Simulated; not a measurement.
**AlN₂ (quartet): PBE, BLYP, r2SCAN, B97M-V, PBE0, B3LYP over vertical spin and charge gaps, def2-QZVPP**

Aim: run AlN₂ (quartet) with these functionals over vertical spin and charge gaps, and hold them against the top wave-function level at the same points.

Method: def2-QZVPP, all electrons in the functionals; program: unnamed code, Gaussian basis.

To be run: PBE, BLYP, r2SCAN, B97M-V, PBE0, B3LYP, at charge 0, quartet; charge 0, doublet; charge 0, sextet; charge 1, triplet; charge 1, quintet.

### Step 1. The system

The geometry is a PBE0/def2-TZVP stationary point (not a proven minimum).

3 atoms, charge 0, spin multiplicity 4.

Atoms are counted from 1 here; the program's logs count them from 0.

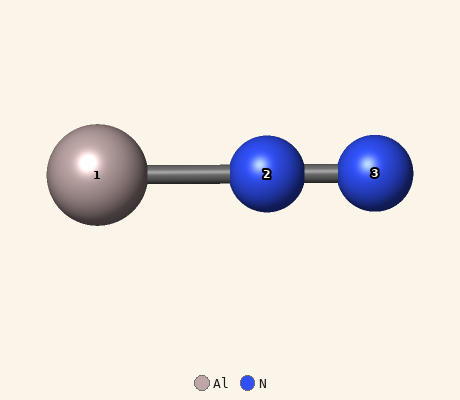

The structure; aluminium light grey, nitrogen blue; atoms are numbered from 1 in the order of the file.

As a file:

```csv
atom,x (Å),y (Å),z (Å)
Al1,0.0000,0.0000,1.5692
N2,0.0000,0.0000,-0.2160
N3,0.0000,0.0000,-1.3532
```

No dispersion term is added; B97M-V holds VV10 nonlocal correlation. B3LYP takes the VWN-RPA correlation.

The geometry shown and the zero of energy belong to the point charge 0, quartet. The yardstick, UCCSD(T), and other wave-function levels (R restricted, U unrestricted, valence and pair active spaces) come from earlier runs.

### Step 2. PBE, charge 0, quartet

Contents of in.yaml:

```yaml
crystal:
  periodic: [false, false, false]
  atoms:
    - {symbol: Al, position_ang: [0.000000, 0.000000, 1.569200]}
    - {symbol: N, position_ang: [0.000000, 0.000000, -0.216000]}
    - {symbol: N, position_ang: [0.000000, 0.000000, -1.353200]}
basis:
  gaussian: {orbitals: "def2-QZVPP.json"}
magnetization: {spin_polarized: true, initial_magnetization: 3}
hamiltonian: {xc: {name: PBE}}
output: {orbitals: {seedname: orbitals}}
```

Command:

```console
dft run in.yaml --threads 1 --pin off --events-out ev --progress --plain --max-ram 2393MiB
```

The program printed (excerpt; [...] marks lines left out):

```text
Functional definition: PBE
  name "PBE"
  cite "Perdew, Burke & Ernzerhof, Phys. Rev. Lett. 77, 3865 (1996) doi:10.1103/PhysRevLett.77.3865"
  parent pbe
[...]
688 factors; their error is unknown
[...]
mean field -9568.62658986 eV, -351.6405413292 hartree, gradient 6.9e-6 eV, S^2 3.755445; 0 other end points of the search recorded, 0 dependent functions left out
reference -9568.62663547 eV, -351.6405430056 hartree; 15, 12 occupied and 169, 172 virtual orbitals, 688 factors
Total energy: -9568.62663547 eV, -351.6405430056 hartree
```

Run time: 2.6 s. Hardware: 1 thread of Intel Xeon 6975P-C, shared host.

From the report: ⟨S²⟩ of the determinant 3.755 (pure quartet: 3.75).

### Step 3. PBE, charge 0, doublet

Changes to in.yaml since step 2:

```diff
@@ -8,3 +8,3 @@
   gaussian: {orbitals: "def2-QZVPP.json"}
-magnetization: {spin_polarized: true, initial_magnetization: 3}
+magnetization: {spin_polarized: true, initial_magnetization: 1}
 hamiltonian: {xc: {name: PBE}}
```

The command is unchanged.

The program printed (excerpt; [...] marks lines left out):

```text
Functional definition: PBE
  name "PBE"
  cite "Perdew, Burke & Ernzerhof, Phys. Rev. Lett. 77, 3865 (1996) doi:10.1103/PhysRevLett.77.3865"
  parent pbe
[...]
688 factors; their error is unknown
[...]
mean field -9570.24218744 eV, -351.6999134453 hartree, gradient 1.2e-5 eV, S^2 0.755036; 7 other end points of the search recorded, 0 dependent functions left out
reference -9570.24222720 eV, -351.6999149063 hartree; 14, 13 occupied and 170, 171 virtual orbitals, 688 factors
Total energy: -9570.24222720 eV, -351.6999149063 hartree
```

Run time: 12 s. Hardware: 1 thread of Intel Xeon 6975P-C, shared host; peak memory 0.34 GiB.

From the report: ⟨S²⟩ of the determinant 0.755 (pure doublet: 0.75).

From charge 0, quartet: -37.3 kcal/mol.

### Step 4. PBE, charge 0, sextet

Changes to in.yaml since step 3:

```diff
@@ -8,3 +8,3 @@
   gaussian: {orbitals: "def2-QZVPP.json"}
-magnetization: {spin_polarized: true, initial_magnetization: 1}
+magnetization: {spin_polarized: true, initial_magnetization: 5}
 hamiltonian: {xc: {name: PBE}}
```

The command is unchanged.

The program printed (excerpt; [...] marks lines left out):

```text
Functional definition: PBE
  name "PBE"
  cite "Perdew, Burke & Ernzerhof, Phys. Rev. Lett. 77, 3865 (1996) doi:10.1103/PhysRevLett.77.3865"
  parent pbe
[...]
688 factors; their error is unknown
[...]
mean field -9560.75856127 eV, -351.3513966119 hartree, gradient 1.1e-5 eV, S^2 8.755108; 14 other end points of the search recorded, 0 dependent functions left out
reference -9560.75860436 eV, -351.3513981954 hartree; 16, 11 occupied and 168, 173 virtual orbitals, 688 factors
Total energy: -9560.75860436 eV, -351.3513981954 hartree
```

Run time: 27 s. Hardware: 1 thread of Intel Xeon 6975P-C, shared host; peak memory 0.43 GiB.

From the report: ⟨S²⟩ of the determinant 8.755 (pure sextet: 8.75).

From charge 0, quartet: +181.4 kcal/mol.

### Step 5. PBE, charge 1, triplet

Changes to in.yaml since step 4:

```diff
@@ -8,3 +8,4 @@
   gaussian: {orbitals: "def2-QZVPP.json"}
-magnetization: {spin_polarized: true, initial_magnetization: 5}
+total_charge: 1
+magnetization: {spin_polarized: true, initial_magnetization: 2}
 hamiltonian: {xc: {name: PBE}}
```

Launched as before.

The program printed (excerpt; [...] marks lines left out):

```text
Functional definition: PBE
  name "PBE"
  cite "Perdew, Burke & Ernzerhof, Phys. Rev. Lett. 77, 3865 (1996) doi:10.1103/PhysRevLett.77.3865"
  parent pbe
[...]
688 factors; their error is unknown
[...]
mean field -9561.33242570 eV, -351.3724857404 hartree, gradient 5.9e-5 eV, S^2 2.002597; 3 other end points of the search recorded, 0 dependent functions left out
reference -9561.33246839 eV, -351.3724873093 hartree; 14, 12 occupied and 170, 172 virtual orbitals, 688 factors
Total energy: -9561.33246839 eV, -351.3724873093 hartree
```

Run time: 6.5 s. Hardware: 1 thread of Intel Xeon 6975P-C, shared host; peak memory 0.33 GiB.

From the report: ⟨S²⟩ of the determinant 2.003 (pure triplet: 2.00).

From charge 0, quartet: +168.2 kcal/mol.

### Step 6. PBE, charge 1, quintet

Changes to in.yaml since step 5:

```diff
@@ -9,3 +9,3 @@
 total_charge: 1
-magnetization: {spin_polarized: true, initial_magnetization: 2}
+magnetization: {spin_polarized: true, initial_magnetization: 4}
 hamiltonian: {xc: {name: PBE}}
```

Same command.

The program printed (excerpt; [...] marks lines left out):

```text
Functional definition: PBE
  name "PBE"
  cite "Perdew, Burke & Ernzerhof, Phys. Rev. Lett. 77, 3865 (1996) doi:10.1103/PhysRevLett.77.3865"
  parent pbe
[...]
688 factors; their error is unknown
[...]
mean field -9555.46595712 eV, -351.1568969968 hartree, gradient 7.6e-6 eV, S^2 6.010116; 4 other end points of the search recorded, 0 dependent functions left out
reference -9555.46600019 eV, -351.1568985795 hartree; 15, 11 occupied and 169, 173 virtual orbitals, 688 factors
Total energy: -9555.46600019 eV, -351.1568985795 hartree
```

Run time: 8.5 s. Hardware: 1 thread of Intel Xeon 6975P-C, shared host; peak memory 0.33 GiB.

From the report: ⟨S²⟩ of the determinant 6.010 (pure quintet: 6.00).

From charge 0, quartet: +303.5 kcal/mol.

### Step 7. BLYP, charge 0, quartet

Changes to in.yaml since step 6:

```diff
@@ -8,5 +8,3 @@
   gaussian: {orbitals: "def2-QZVPP.json"}
-total_charge: 1
-magnetization: {spin_polarized: true, initial_magnetization: 4}
-hamiltonian: {xc: {name: PBE}}
-output: {orbitals: {seedname: orbitals}}
+magnetization: {spin_polarized: true, initial_magnetization: 3}
+hamiltonian: {xc: {name: BLYP}}
```

The command is unchanged.

The program printed (excerpt; [...] marks lines left out):

```text
Functional definition: BLYP
  name "BLYP"
  cite "Becke, Phys. Rev. A 38, 3098 (1988) doi:10.1103/PhysRevA.38.3098"
  cite "Lee, Yang & Parr, Phys. Rev. B 37, 785 (1988) doi:10.1103/PhysRevB.37.785"
[...]
688 factors; their error is unknown
[...]
mean field -9575.20984126 eV, -351.8824713559 hartree, gradient 2.8e-5 eV, S^2 3.755115; 0 other end points of the search recorded, 0 dependent functions left out
reference -9575.21012644 eV, -351.8824818363 hartree; 15, 12 occupied and 169, 172 virtual orbitals, 688 factors
Total energy: -9575.21012644 eV, -351.8824818363 hartree
```

Wall time 3 s (1 thread of Intel Xeon 6975P-C, shared host).

From the report: ⟨S²⟩ of the determinant 3.755 (pure quartet: 3.75).

### Step 8. BLYP, charge 0, doublet

Changes to in.yaml since step 7:

```diff
@@ -8,3 +8,3 @@
   gaussian: {orbitals: "def2-QZVPP.json"}
-magnetization: {spin_polarized: true, initial_magnetization: 3}
+magnetization: {spin_polarized: true, initial_magnetization: 1}
 hamiltonian: {xc: {name: BLYP}}
```

Same command.

The program printed (excerpt; [...] marks lines left out):

```text
Functional definition: BLYP
  name "BLYP"
  cite "Becke, Phys. Rev. A 38, 3098 (1988) doi:10.1103/PhysRevA.38.3098"
  cite "Lee, Yang & Parr, Phys. Rev. B 37, 785 (1988) doi:10.1103/PhysRevB.37.785"
[...]
688 factors; their error is unknown
[...]
mean field -9577.11392250 eV, -351.9524450510 hartree, gradient 3.5e-5 eV, S^2 0.753567; 7 other end points of the search recorded, 0 dependent functions left out
reference -9577.11420310 eV, -351.9524553627 hartree; 14, 13 occupied and 170, 171 virtual orbitals, 688 factors
Total energy: -9577.11420310 eV, -351.9524553627 hartree
```

Run time: 15 s. Hardware: 1 thread of Intel Xeon 6975P-C, shared host; peak memory 0.37 GiB.

From the report: ⟨S²⟩ of the determinant 0.754 (pure doublet: 0.75).

From charge 0, quartet: -43.9 kcal/mol.

### Step 9. BLYP, charge 0, sextet

Changes to in.yaml since step 8:

```diff
@@ -8,3 +8,3 @@
   gaussian: {orbitals: "def2-QZVPP.json"}
-magnetization: {spin_polarized: true, initial_magnetization: 1}
+magnetization: {spin_polarized: true, initial_magnetization: 5}
 hamiltonian: {xc: {name: BLYP}}
```

Launched as before.

The program printed (excerpt; [...] marks lines left out):

```text
Functional definition: BLYP
  name "BLYP"
  cite "Becke, Phys. Rev. A 38, 3098 (1988) doi:10.1103/PhysRevA.38.3098"
  cite "Lee, Yang & Parr, Phys. Rev. B 37, 785 (1988) doi:10.1103/PhysRevB.37.785"
[...]
688 factors; their error is unknown
[...]
mean field -9567.30318885 eV, -351.5919072393 hartree, gradient 5.6e-6 eV, S^2 8.755190; 13 other end points of the search recorded, 0 dependent functions left out
reference -9567.30346062 eV, -351.5919172265 hartree; 16, 11 occupied and 168, 173 virtual orbitals, 688 factors
Total energy: -9567.30346062 eV, -351.5919172265 hartree
```

It took 28 s on 1 thread of Intel Xeon 6975P-C, shared host; peak memory 0.42 GiB.

From the report: ⟨S²⟩ of the determinant 8.755 (pure sextet: 8.75).

From charge 0, quartet: +182.3 kcal/mol.

### Step 10. BLYP, charge 1, triplet

Changes to in.yaml since step 9:

```diff
@@ -8,3 +8,4 @@
   gaussian: {orbitals: "def2-QZVPP.json"}
-magnetization: {spin_polarized: true, initial_magnetization: 5}
+total_charge: 1
+magnetization: {spin_polarized: true, initial_magnetization: 2}
 hamiltonian: {xc: {name: BLYP}}
```

The command is unchanged.

The program printed (excerpt; [...] marks lines left out):

```text
Functional definition: BLYP
  name "BLYP"
  cite "Becke, Phys. Rev. A 38, 3098 (1988) doi:10.1103/PhysRevA.38.3098"
  cite "Lee, Yang & Parr, Phys. Rev. B 37, 785 (1988) doi:10.1103/PhysRevB.37.785"
[...]
688 factors; their error is unknown
[...]
mean field -9568.18172434 eV, -351.6241928229 hartree, gradient 7.6e-5 eV, S^2 2.002460; 3 other end points of the search recorded, 0 dependent functions left out
reference -9568.18199725 eV, -351.6242028521 hartree; 14, 12 occupied and 170, 172 virtual orbitals, 688 factors
Total energy: -9568.18199725 eV, -351.6242028521 hartree
```

It took 7 s on 1 thread of Intel Xeon 6975P-C, shared host; peak memory 0.32 GiB.

From the report: ⟨S²⟩ of the determinant 2.002 (pure triplet: 2.00).

From charge 0, quartet: +162.1 kcal/mol.

### Step 11. BLYP, charge 1, quintet

Changes to in.yaml since step 10:

```diff
@@ -9,3 +9,3 @@
 total_charge: 1
-magnetization: {spin_polarized: true, initial_magnetization: 2}
+magnetization: {spin_polarized: true, initial_magnetization: 4}
 hamiltonian: {xc: {name: BLYP}}
```

The command is unchanged.

The program printed (excerpt; [...] marks lines left out):

```text
Functional definition: BLYP
  name "BLYP"
  cite "Becke, Phys. Rev. A 38, 3098 (1988) doi:10.1103/PhysRevA.38.3098"
  cite "Lee, Yang & Parr, Phys. Rev. B 37, 785 (1988) doi:10.1103/PhysRevB.37.785"
[...]
688 factors; their error is unknown
[...]
mean field -9562.16044577 eV, -351.4029149170 hartree, gradient 7.0e-6 eV, S^2 6.007701; 4 other end points of the search recorded, 0 dependent functions left out
reference -9562.16071817 eV, -351.4029249273 hartree; 15, 11 occupied and 169, 173 virtual orbitals, 688 factors
Total energy: -9562.16071817 eV, -351.4029249273 hartree
```

Run time: 15 s. Hardware: 1 thread of Intel Xeon 6975P-C, shared host; peak memory 0.37 GiB.

From the report: ⟨S²⟩ of the determinant 6.008 (pure quintet: 6.00).

From charge 0, quartet: +300.9 kcal/mol.

### Step 12. r2SCAN, charge 0, quartet

Changes to in.yaml since step 11:

```diff
@@ -8,4 +8,3 @@
   gaussian: {orbitals: "def2-QZVPP.json"}
-total_charge: 1
-magnetization: {spin_polarized: true, initial_magnetization: 4}
-hamiltonian: {xc: {name: BLYP}}
+magnetization: {spin_polarized: true, initial_magnetization: 3}
+hamiltonian: {xc: {name: r2SCAN}}
```

Same command.

The program printed (excerpt; [...] marks lines left out):

```text
Functional definition: r2SCAN
  name "r2SCAN"
  cite "Furness, Kaplan, Ning, Perdew & Sun, J. Phys. Chem. Lett. 11, 8208 (2020) doi:10.1021/acs.jpclett.0c02405"
  cite "Furness, Kaplan, Ning, Perdew & Sun, J. Phys. Chem. Lett. 11, 9248 (2020) doi:10.1021/acs.jpclett.0c03077"
  parent r2scan
[...]
688 factors; their error is unknown
[...]
mean field -9573.34192497 eV, -351.8138266983 hartree, gradient 3.8e-5 eV, S^2 3.765162; 0 other end points of the search recorded, 0 dependent functions left out
reference -9573.34194595 eV, -351.8138274693 hartree; 15, 12 occupied and 169, 172 virtual orbitals, 688 factors
Total energy: -9573.34194595 eV, -351.8138274693 hartree
```

Run time: 6 s. Hardware: 1 thread of Intel Xeon 6975P-C, shared host; peak memory 0.25 GiB.

From the report: ⟨S²⟩ of the determinant 3.765 (pure quartet: 3.75).

### Step 13. r2SCAN, charge 0, doublet

Changes to in.yaml since step 12:

```diff
@@ -8,3 +8,3 @@
   gaussian: {orbitals: "def2-QZVPP.json"}
-magnetization: {spin_polarized: true, initial_magnetization: 3}
+magnetization: {spin_polarized: true, initial_magnetization: 1}
 hamiltonian: {xc: {name: r2SCAN}}
```

Same command.

The program printed (excerpt; [...] marks lines left out):

```text
Functional definition: r2SCAN
  name "r2SCAN"
  cite "Furness, Kaplan, Ning, Perdew & Sun, J. Phys. Chem. Lett. 11, 8208 (2020) doi:10.1021/acs.jpclett.0c02405"
  cite "Furness, Kaplan, Ning, Perdew & Sun, J. Phys. Chem. Lett. 11, 9248 (2020) doi:10.1021/acs.jpclett.0c03077"
  parent r2scan
[...]
688 factors; their error is unknown
[...]
mean field -9574.68188992 eV, -351.8630695020 hartree, gradient 2.0e-5 eV, S^2 0.761354; 2 other end points of the search recorded, 0 dependent functions left out
reference -9574.68190826 eV, -351.8630701761 hartree; 14, 13 occupied and 170, 171 virtual orbitals, 688 factors
Total energy: -9574.68190826 eV, -351.8630701761 hartree
```

Wall time 14 s (1 thread of Intel Xeon 6975P-C, shared host); peak memory 0.4 GiB.

From the report: ⟨S²⟩ of the determinant 0.761 (pure doublet: 0.75).

From charge 0, quartet: -30.9 kcal/mol.

### Step 14. r2SCAN, charge 0, sextet

Changes to in.yaml since step 13:

```diff
@@ -8,3 +8,3 @@
   gaussian: {orbitals: "def2-QZVPP.json"}
-magnetization: {spin_polarized: true, initial_magnetization: 1}
+magnetization: {spin_polarized: true, initial_magnetization: 5}
 hamiltonian: {xc: {name: r2SCAN}}
```

The command is unchanged.

The program printed (excerpt; [...] marks lines left out):

```text
Functional definition: r2SCAN
  name "r2SCAN"
  cite "Furness, Kaplan, Ning, Perdew & Sun, J. Phys. Chem. Lett. 11, 8208 (2020) doi:10.1021/acs.jpclett.0c02405"
  cite "Furness, Kaplan, Ning, Perdew & Sun, J. Phys. Chem. Lett. 11, 9248 (2020) doi:10.1021/acs.jpclett.0c03077"
  parent r2scan
[...]
688 factors; their error is unknown
[...]
mean field -9565.79395743 eV, -351.5364440076 hartree, gradient 5.7e-6 eV, S^2 8.762692; 12 other end points of the search recorded, 0 dependent functions left out
reference -9565.79397785 eV, -351.5364447579 hartree; 16, 11 occupied and 168, 173 virtual orbitals, 688 factors
Total energy: -9565.79397785 eV, -351.5364447579 hartree
```

Wall time 34 s (1 thread of Intel Xeon 6975P-C, shared host); peak memory 0.49 GiB.

From the report: ⟨S²⟩ of the determinant 8.763 (pure sextet: 8.75).

From charge 0, quartet: +174.1 kcal/mol.

### Step 15. r2SCAN, charge 1, triplet

Changes to in.yaml since step 14:

```diff
@@ -8,3 +8,4 @@
   gaussian: {orbitals: "def2-QZVPP.json"}
-magnetization: {spin_polarized: true, initial_magnetization: 5}
+total_charge: 1
+magnetization: {spin_polarized: true, initial_magnetization: 2}
 hamiltonian: {xc: {name: r2SCAN}}
```

The command is unchanged.

The program printed (excerpt; [...] marks lines left out):

```text
Functional definition: r2SCAN
  name "r2SCAN"
  cite "Furness, Kaplan, Ning, Perdew & Sun, J. Phys. Chem. Lett. 11, 8208 (2020) doi:10.1021/acs.jpclett.0c02405"
  cite "Furness, Kaplan, Ning, Perdew & Sun, J. Phys. Chem. Lett. 11, 9248 (2020) doi:10.1021/acs.jpclett.0c03077"
  parent r2scan
[...]
688 factors; their error is unknown
[...]
mean field -9565.98556662 eV, -351.5434855154 hartree, gradient 5.9e-5 eV, S^2 2.007197; 3 other end points of the search recorded, 0 dependent functions left out
reference -9565.98558062 eV, -351.5434860298 hartree; 14, 12 occupied and 170, 172 virtual orbitals, 688 factors
Total energy: -9565.98558062 eV, -351.5434860298 hartree
```

Run time: 13 s. Hardware: 1 thread of Intel Xeon 6975P-C, shared host; peak memory 0.37 GiB.

From the report: ⟨S²⟩ of the determinant 2.007 (pure triplet: 2.00).

From charge 0, quartet: +169.6 kcal/mol.

### Step 16. r2SCAN, charge 1, quintet

Changes to in.yaml since step 15:

```diff
@@ -9,3 +9,3 @@
 total_charge: 1
-magnetization: {spin_polarized: true, initial_magnetization: 2}
+magnetization: {spin_polarized: true, initial_magnetization: 4}
 hamiltonian: {xc: {name: r2SCAN}}
```

The command is unchanged.

The program printed (excerpt; [...] marks lines left out):

```text
Functional definition: r2SCAN
  name "r2SCAN"
  cite "Furness, Kaplan, Ning, Perdew & Sun, J. Phys. Chem. Lett. 11, 8208 (2020) doi:10.1021/acs.jpclett.0c02405"
  cite "Furness, Kaplan, Ning, Perdew & Sun, J. Phys. Chem. Lett. 11, 9248 (2020) doi:10.1021/acs.jpclett.0c03077"
  parent r2scan
[...]
688 factors; their error is unknown
[...]
mean field -9560.33443279 eV, -351.3358101775 hartree, gradient 7.3e-6 eV, S^2 6.022459; 1 other end points of the search recorded, 0 dependent functions left out
reference -9560.33444690 eV, -351.3358106963 hartree; 15, 11 occupied and 169, 173 virtual orbitals, 688 factors
Total energy: -9560.33444690 eV, -351.3358106963 hartree
```

Wall time 7.5 s (1 thread of Intel Xeon 6975P-C, shared host); peak memory 0.36 GiB.

From the report: ⟨S²⟩ of the determinant 6.022 (pure quintet: 6.00).

From charge 0, quartet: +300.0 kcal/mol.

### Step 17. B97M-V, charge 0, quartet

Changes to in.yaml since step 16:

```diff
@@ -8,4 +8,3 @@
   gaussian: {orbitals: "def2-QZVPP.json"}
-total_charge: 1
-magnetization: {spin_polarized: true, initial_magnetization: 4}
-hamiltonian: {xc: {name: r2SCAN}}
+magnetization: {spin_polarized: true, initial_magnetization: 3}
+hamiltonian: {xc: {name: B97M-V}}
```

The command is unchanged.

The program printed (excerpt; [...] marks lines left out):

```text
Functional definition: B97M-V
  name "B97M-V"
  cite "Mardirossian & Head-Gordon, J. Chem. Phys. 142, 074111 (2015) doi:10.1063/1.4907719"
  cite "Becke, J. Chem. Phys. 107, 8554 (1997) doi:10.1063/1.475007"
  cite "Vydrov & Van Voorhis, J. Chem. Phys. 133, 244103 (2010) doi:10.1063/1.3521275"
  # Of w^i u^j: cxij and so on, Table III.
[...]
  gx(w, u) = cx00 + cx01*u + cx02*u^2 + (cx10 + cx11*u)*w
[...]
  gos(w, u) = cos00 + cos01*u + cos03*u^3 + cos10*w + cos32*w^3*u^2
[...]
      + integral(e_c_pw_mod_opposite_spin*gos(b97_w_opposite, b97_u_opposite)) + vv10(b, c)
688 factors; their error is unknown
[...]
mean field -9573.04933628 eV, -351.8030742625 hartree, gradient 3.5e-5 eV, S^2 3.759683; 0 other end points of the search recorded, 0 dependent functions left out
reference -9573.04940007 eV, -351.8030766066 hartree; 15, 12 occupied and 169, 172 virtual orbitals, 688 factors
Total energy: -9573.04940007 eV, -351.8030766066 hartree
```

It took 8 s on 1 thread of Intel Xeon 6975P-C, shared host; peak memory 0.31 GiB.

From the report: ⟨S²⟩ of the determinant 3.760 (pure quartet: 3.75).

### Step 18. B97M-V, charge 0, doublet

Changes to in.yaml since step 17:

```diff
@@ -8,3 +8,3 @@
   gaussian: {orbitals: "def2-QZVPP.json"}
-magnetization: {spin_polarized: true, initial_magnetization: 3}
+magnetization: {spin_polarized: true, initial_magnetization: 1}
 hamiltonian: {xc: {name: B97M-V}}
```

The command is unchanged.

The program printed (excerpt; [...] marks lines left out):

```text
Functional definition: B97M-V
  name "B97M-V"
  cite "Mardirossian & Head-Gordon, J. Chem. Phys. 142, 074111 (2015) doi:10.1063/1.4907719"
  cite "Becke, J. Chem. Phys. 107, 8554 (1997) doi:10.1063/1.475007"
  cite "Vydrov & Van Voorhis, J. Chem. Phys. 133, 244103 (2010) doi:10.1063/1.3521275"
  # Of w^i u^j: cxij and so on, Table III.
[...]
  gx(w, u) = cx00 + cx01*u + cx02*u^2 + (cx10 + cx11*u)*w
[...]
  gos(w, u) = cos00 + cos01*u + cos03*u^3 + cos10*w + cos32*w^3*u^2
[...]
      + integral(e_c_pw_mod_opposite_spin*gos(b97_w_opposite, b97_u_opposite)) + vv10(b, c)
688 factors; their error is unknown
[...]
mean field -9574.95149006 eV, -351.8729771246 hartree, gradient 6.2e-5 eV, S^2 0.756258; 5 other end points of the search recorded, 0 dependent functions left out
reference -9574.95154726 eV, -351.8729792265 hartree; 14, 13 occupied and 170, 171 virtual orbitals, 688 factors
Total energy: -9574.95154726 eV, -351.8729792265 hartree
```

It took 12 s on 1 thread of Intel Xeon 6975P-C, shared host; peak memory 0.4 GiB.

From the report: ⟨S²⟩ of the determinant 0.756 (pure doublet: 0.75).

From charge 0, quartet: -43.9 kcal/mol.

(Part 1 of 2 ends here.)
